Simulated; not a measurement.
**ZrO2 (Fm-3m): refractive index against wavelength**

The refractive index of ZrO2 (Fm-3m) below the direct gap (3.84 eV on the mesh) is read from one computed spectrum, n = √(Re ε).

Cell: a, b, c = 3.585, 3.585, 3.585 Å (primitive vectors), 3 atoms.

Method: PBE, independent particles, k-mesh 12×12×12 with interpolation inside its cells, Gaussian parameter 0.15 eV.

Launch of the response step: `dft run input.yaml --threads 4 --pin off --max-ram 8192MiB --backend cpu --events-out ev --progress --plain --runs-dir out`. The run took 6 s, on 4 threads of Arm Neoverse V1, with other jobs on the host.

```
wavelength (nm)  photon energy E (eV)       n
           1310                 0.946  2.4468
           1064                 1.165  2.4561
            850                 1.459  2.4721
            700                 1.771  2.4941
            633                 1.959  2.5102
            532                 2.331       ?
            450                 2.755  2.6118
```

In the single-oscillator model n² − 1 = E₀E_d/(E₀² − E²), so 1/(n² − 1) = E₀/E_d − E²/(E₀E_d) is linear in E².

Working, on the rows shown:

| x = E² (eV²) | y = 1/(n² − 1) |
| --- | --- |
| 0.895757 | 0.200528 |
| 1.35784 | 0.198711 |
| 2.12762 | 0.195646 |
| 3.13716 | 0.191551 |
| 3.83641 | 0.18864 |
| 7.59115 | 0.171777 |

Means: x̄ = 3.1577, ȳ = 0.19114. Σ(x − x̄)(y − ȳ) = -0.1271, Σ(x − x̄)² = 29.53. Slope = -0.1271 / 29.53 = -0.004302; intercept = ȳ − slope · x̄ = 0.20473. Turned back into n, the line misses the rows shown by at most 0.0023.

Q: What does the fit predict for the withheld row, and how well does it do?

A: At x = 5.4314 the line gives y = 0.18136, that is 2.5522. The run gave 2.5499, so the interpolation is off by 0.0023, 1.4 % of the range in the table.

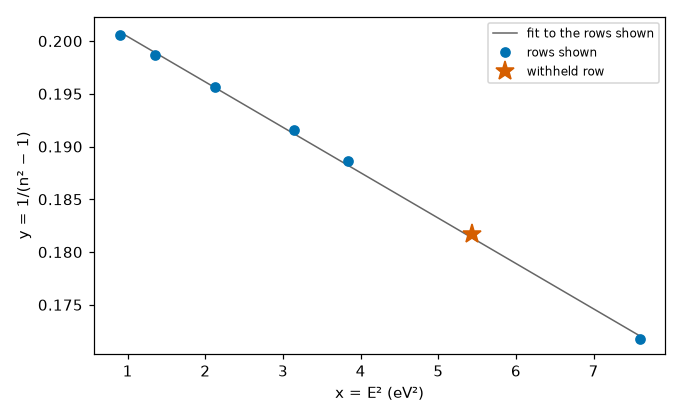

Refitted with all rows, the slope is -0.00428 and the intercept 0.2047. These give E₀ = √(intercept/−slope) = 6.92 eV and E_d = E₀/intercept = 33.8 eV; E₀ is 1.8 times the direct gap. The electronic limit at long wavelengths, without lattice vibrations, is n = √(1 + 1/intercept) = 2.426. The cell comes from an older database entry, whose edges can be off by a per cent or so. Excitons are left out and so are local fields; PBE gaps are as a rule too small. Spin-orbit coupling is left out.

[Logs are printed without paths, hosts, clocks, repeated set-up lines and the standing remarks that a program may print on its own settings, such as how far it seeks lower states.]
